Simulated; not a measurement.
# GeBH₄ radical (SMILES [BH2][GeH2]): one structure at several levels

A test off equilibrium: a structure displaced at random from a GFN2-xTB minimum is computed at several levels, and each is set against CCSD(T).

Program: an electronic-structure code, Gaussian basis. Level of theory: single points in def2-TZVPP. These are calculated values, not measurements.

Correlated methods freeze the cores. Filled d shells of the heavier atoms are correlated. Orbitals are unrestricted.

## Step 1: Starting geometry

SMILES `[BH2][GeH2]`, 6 atoms, charge 0, spin multiplicity 2.

Atoms are counted from 1 here; the program's logs count them from 0.

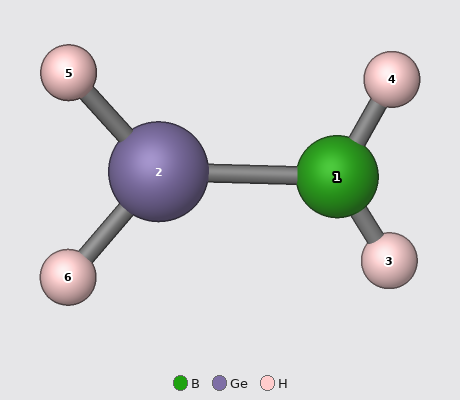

As it starts; boron green, germanium purple, hydrogen pink; atoms are numbered from 1 in the order of the file.

Coordinates:

```xyz
6

B    -0.04930   -1.05870    0.16940
Ge    0.00460    0.80770   -0.10510
H    -0.79940   -1.54910    0.77120
H     0.73100   -1.71030   -0.43480
H     0.85980    1.67840   -0.87700
H    -0.80870    1.84680    0.53370
```

## Step 2: CCSD(T)/def2-TZVPP

run/in.yaml reads:

```yaml
crystal:
  periodic: [false, false, false]
  atoms:
    - {symbol: B, position_ang: [-0.049300, -1.058700, 0.169400]}
    - {symbol: Ge, position_ang: [0.004600, 0.807700, -0.105100]}
    - {symbol: H, position_ang: [-0.799400, -1.549100, 0.771200]}
    - {symbol: H, position_ang: [0.731000, -1.710300, -0.434800]}
    - {symbol: H, position_ang: [0.859800, 1.678400, -0.877000]}
    - {symbol: H, position_ang: [-0.808700, 1.846800, 0.533700]}
basis:
  gaussian: {orbitals: def2-TZVPP}
magnetization: {spin_polarized: true, initial_magnetization: 1}
correlation: {method: ccsd_t}
scf: {omitted_lower_state_checks: [cluster_reference]}
output: {forces: true}
```

The command line of these runs was not kept.

The program printed:

```text
Functional definition: HF
  name "HF"
  cite "Fock, Z. Phys. 61, 126 (1930) doi:10.1007/BF01340294"
  parent pbe
  exchange = exact_x
  correlation = 0
these checks for a lower state are left out or cut short: cluster_reference
807 factors; integrals over basis functions are off by at most 8.7e-4 eV
mean field evaluation 1: about -57205.4355 eV, gradient 1.2e1 eV
mean field evaluation 2: about -57205.4368 eV, gradient 1.2e1 eV
mean field evaluation 4: about -57206.7073 eV, gradient 2.3e0 eV
mean field evaluation 8: about -57206.7631 eV, gradient 2.2e-1 eV
mean field -57206.76542488 eV, -2102.3098532260 hartree, gradient 1.6e-6 eV, S^2 0.760737; 0 other end points of the search recorded, 0 dependent functions left out
10 core orbitals not correlated: weight in the atoms' cores, before any rotation towards them, 1.000 or more for the frozen orbitals, at most 0.000 for the correlated occupied ones
reference -57206.76542488 eV, -2102.3098532260 hartree; 11, 10 occupied and 114, 115 virtual orbitals, 807 factors
second order -9.61995520 eV of doubles, -0.00000000 eV of singles
cycle   1  -9.92300001 eV  change   -3.0e-1 eV  update   7.8e-2
cycle   2  -10.29138138 eV  change   -3.7e-1 eV  update   2.4e-2
cycle   3  -10.33155297 eV  change   -4.0e-2 eV  update   1.1e-2
cycle   4  -10.32899154 eV  change    2.6e-3 eV  update   3.9e-3
cycle   5  -10.32854099 eV  change    4.5e-4 eV  update   1.7e-3
cycle   6  -10.32818930 eV  change    3.5e-4 eV  update   8.1e-4
cycle   7  -10.32844629 eV  change   -2.6e-4 eV  update   2.6e-4
cycle   8  -10.32851207 eV  change   -6.6e-5 eV  update   8.3e-5
cycle   9  -10.32848614 eV  change    2.6e-5 eV  update   3.1e-5
cycle  10  -10.32847828 eV  change    7.9e-6 eV  update   1.4e-5
cycle  11  -10.32848216 eV  change   -3.9e-6 eV  update   7.4e-6
cycle  12  -10.32848027 eV  change    1.9e-6 eV  update   4.2e-6
cycle  13  -10.32848236 eV  change   -2.1e-6 eV  update   1.8e-6
perturbative correction -0.34247350 eV, -0.0125856692 hartree
the calculation of the forces begins
working
mean field evaluation 16: about -57206.7654 eV, gradient 1.6e-6 eV
Total energy: -57217.43638074 eV, -2102.7020036208 hartree
Atom 0 at    -0.049300    -1.058700     0.169400 Å, force     2.301695    -0.122805    -1.970485 eV/Å
Atom 1 at     0.004600     0.807700    -0.105100 Å, force    -0.403559     0.516118     0.325848 eV/Å
Atom 2 at    -0.799400    -1.549100     0.771200 Å, force    -2.440013    -1.452208     2.091449 eV/Å
Atom 3 at     0.731000    -1.710300    -0.434800 Å, force     0.212154    -0.161303    -0.062677 eV/Å
Atom 4 at     0.859800     1.678400    -0.877000 Å, force     1.389428     0.578084    -1.209066 eV/Å
Atom 5 at    -0.808700     1.846800     0.533700 Å, force    -1.059705     0.642114     0.824932 eV/Å
Dipole moment:     0.008903     0.161646    -0.023111 e Å
Checks for a lower state left out: cluster_reference
```

Wall time 2.2 min (4 threads, shared host); peak memory 2.8 GiB.

## Step 3: PBE0-D4/def2-TZVPP

Edit run/in.yaml of step 2 so:

```diff
@@ -12,4 +12,3 @@
 magnetization: {spin_polarized: true, initial_magnetization: 1}
-correlation: {method: ccsd_t}
-scf: {omitted_lower_state_checks: [cluster_reference]}
-output: {forces: true}
+hamiltonian: {xc: pbe0, dispersion: d4}
+output: {forces: true, orbitals: {seedname: orbitals}}
```

The log in run was not kept; the run's report gives a total energy of -57249.383900 eV.

Run time: 1.9 s. Hardware: 4 threads, shared host; peak memory 0.26 GiB.

## Step 4: wB97M-V/def2-TZVPP

Edit run/in.yaml of step 3 so:

```diff
@@ -12,3 +12,3 @@
 magnetization: {spin_polarized: true, initial_magnetization: 1}
-hamiltonian: {xc: pbe0, dispersion: d4}
-output: {forces: true, orbitals: {seedname: orbitals}}
+hamiltonian: {xc: {name: wB97M-V}}
+output: {forces: true}
```

The log in run was not kept; the run's report gives a total energy of -57253.605653 eV.

It took 6 s on 4 threads, shared host; peak memory 0.4 GiB.

## Step 5: r2SCAN-D4/def2-TZVPP

Edit run/in.yaml of step 4 so:

```diff
@@ -12,3 +12,3 @@
 magnetization: {spin_polarized: true, initial_magnetization: 1}
-hamiltonian: {xc: {name: wB97M-V}}
+hamiltonian: {xc: r2scan, dispersion: d4}
 output: {forces: true}
```

The program printed:

```text
Functional definition: r2SCAN
  name "r2SCAN"
  cite "Furness, Kaplan, Ning, Perdew & Sun, J. Phys. Chem. Lett. 11, 8208 (2020) doi:10.1021/acs.jpclett.0c02405"
  cite "Furness, Kaplan, Ning, Perdew & Sun, J. Phys. Chem. Lett. 11, 9248 (2020) doi:10.1021/acs.jpclett.0c03077"
  parent r2scan
  parameter k0 = 0.174
  parameter k1 = 0.065
  parameter a1 = 4.9479
  exchange = r2scan_x(k0 = k0, k1 = k1, a1 = a1)
  correlation = r2scan_c
763 factors; their error is unknown
mean field evaluation 1: about -57252.2292 eV, gradient 2.8e1 eV
mean field evaluation 2: about -57235.2971 eV, gradient 4.8e1 eV
mean field evaluation 4: about -57256.7589 eV, gradient 2.0e0 eV
mean field evaluation 8: about -57256.8146 eV, gradient 1.3e-1 eV
mean field evaluation 16: about -57256.7992 eV, gradient 1.3e-4 eV
mean field -57256.79919529 eV, -2104.1485603746 hartree, gradient 3.8e-5 eV, S^2 0.755677; 0 other end points of the search recorded, 0 dependent functions left out
the calculation of the forces begins
reference -57256.79920932 eV, -2104.1485608899 hartree; 21, 20 occupied and 114, 115 virtual orbitals, 763 factors
Total energy: -57256.81633783 eV, -2104.1491903512 hartree
Atom 0 at    -0.049300    -1.058700     0.169400 Å, force     2.295262     0.030184    -1.962803 eV/Å
Atom 1 at     0.004600     0.807700    -0.105100 Å, force    -0.400157     0.222481     0.348908 eV/Å
Atom 2 at    -0.799400    -1.549100     0.771200 Å, force    -2.437953    -1.436595     2.076039 eV/Å
Atom 3 at     0.731000    -1.710300    -0.434800 Å, force     0.220236    -0.155691    -0.075030 eV/Å
Atom 4 at     0.859800     1.678400    -0.877000 Å, force     1.397962     0.633119    -1.223829 eV/Å
Atom 5 at    -0.808700     1.846800     0.533700 Å, force    -1.075349     0.706503     0.836715 eV/Å
Dipole moment:     0.008834     0.173171    -0.025899 e Å
```

Run time: 3 s. Hardware: 4 threads, shared host; peak memory 0.19 GiB.

## Step 6: PBE-D4/def2-TZVPP

Edit run/in.yaml of step 5 so:

```diff
@@ -12,3 +12,3 @@
 magnetization: {spin_polarized: true, initial_magnetization: 1}
-hamiltonian: {xc: r2scan, dispersion: d4}
+hamiltonian: {xc: pbe, dispersion: d4}
 output: {forces: true}
```

The log in run was not kept; the run's report gives a total energy of -57247.564516 eV.

Run time: 1.3 s. Hardware: 4 threads, shared host; peak memory 0.15 GiB.

## Step 7: HSE06-D4/def2-TZVPP

Edit run/in.yaml of step 6 so:

```diff
@@ -12,3 +12,3 @@
 magnetization: {spin_polarized: true, initial_magnetization: 1}
-hamiltonian: {xc: pbe, dispersion: d4}
+hamiltonian: {xc: hse06, dispersion: d4}
 output: {forces: true}
```

The log in run was not kept; the run's report gives a total energy of -57249.324771 eV.

Wall time 2.1 s (4 threads, shared host); peak memory 0.28 GiB.

## Step 8: r2SCAN0-D4/def2-TZVPP

Edit run/in.yaml of step 7 so:

```diff
@@ -12,3 +12,3 @@
 magnetization: {spin_polarized: true, initial_magnetization: 1}
-hamiltonian: {xc: hse06, dispersion: d4}
+hamiltonian: {xc: {name: r2SCAN0}, dispersion: d4}
 output: {forces: true}
```

The log in run was not kept; the run's report gives a total energy of -57256.329886 eV.

Wall time 3.3 s (4 threads, shared host); peak memory 0.3 GiB.

## Step 9: Side by side

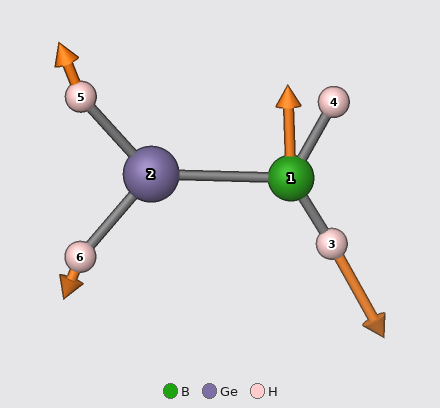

Forces at CCSD(T); the longest arrow is 3.53 eV/Å.

```csv
method,RMS force component (eV/Å),RMS error against CCSD(T) (eV/Å),angle to CCSD(T) forces (°),dipole (D)
CCSD(T),1.251,reference,reference,0.79
PBE0-D4,1.272,0.111,5.0,0.91
wB97M-V,1.218,0.079,3.3,0.81
r2SCAN-D4,1.248,0.081,3.7,0.84
PBE-D4,1.304,0.170,7.3,0.97
HSE06-D4,1.272,0.111,4.9,0.90
r2SCAN0-D4,1.233,0.070,3.1,0.81
```

Energy less the free neutral atoms in their ground states at the same level (atoms from separate runs):

Differences are taken before rounding.

```csv
method,rung,energy less atoms (kJ/mol),from CCSD(T) (kJ/mol)
PBE-D4,GGA,-1572.4,-26.7
r2SCAN-D4,meta-GGA,-1600.0,-54.3
PBE0-D4,hybrid,-1571.3,-25.7
r2SCAN0-D4,hybrid,-1589.8,-44.2
HSE06-D4,screened hybrid,-1571.4,-25.7
wB97M-V,range-separated hybrid,-1573.3,-27.6
Hartree-Fock,wavefunction,-1200.6,+345.0
MP2,wavefunction,-1536.4,+9.3
CCSD,wavefunction,-1532.7,+12.9
CCSD(T),wavefunction,-1545.6,0
```

What each level took, beside its miss in the forces (shared host):

```csv
method,time,RMS force error (eV/Å)
CCSD(T),2.2 min,0
PBE0-D4,1.9 s,0.111
wB97M-V,6 s,0.079
r2SCAN-D4,3 s,0.081
PBE-D4,1.3 s,0.170
HSE06-D4,2.1 s,0.111
r2SCAN0-D4,3.3 s,0.070
```

## Step 10: Results

```
                                  quantity                                                                                               value
energy less free atoms, CCSD(T)/def2-TZVPP                                                                                      -1545.6 kJ/mol
                       RMS force component                                                                1.218 to 1.304 eV/Å over the methods
                           RMS force error  PBE0-D4 0.111, wB97M-V 0.079, r2SCAN-D4 0.081, PBE-D4 0.170, HSE06-D4 0.111, r2SCAN0-D4 0.070 eV/Å
                    HOMO and LUMO, PBE0-D4                                                                                  -6.49 and -3.46 eV
                             T1 diagnostic                                                                                               0.013
```

What this shows: Against CCSD(T) the functionals' energies less atoms differ by -54.3 to -25.7 kJ/mol, PBE-D4 by -26.7 kJ/mol. The reference is not at the basis limit: in triple zeta CCSD(T) underbinds, which counts against methods that bind more; the gaps are no ranking. For forces r2SCAN0-D4 does best and PBE-D4 worst. Frozen-core CCSD(T) forces in triple zeta carry basis errors of their own, and this is one geometry, so small gaps rank nothing.
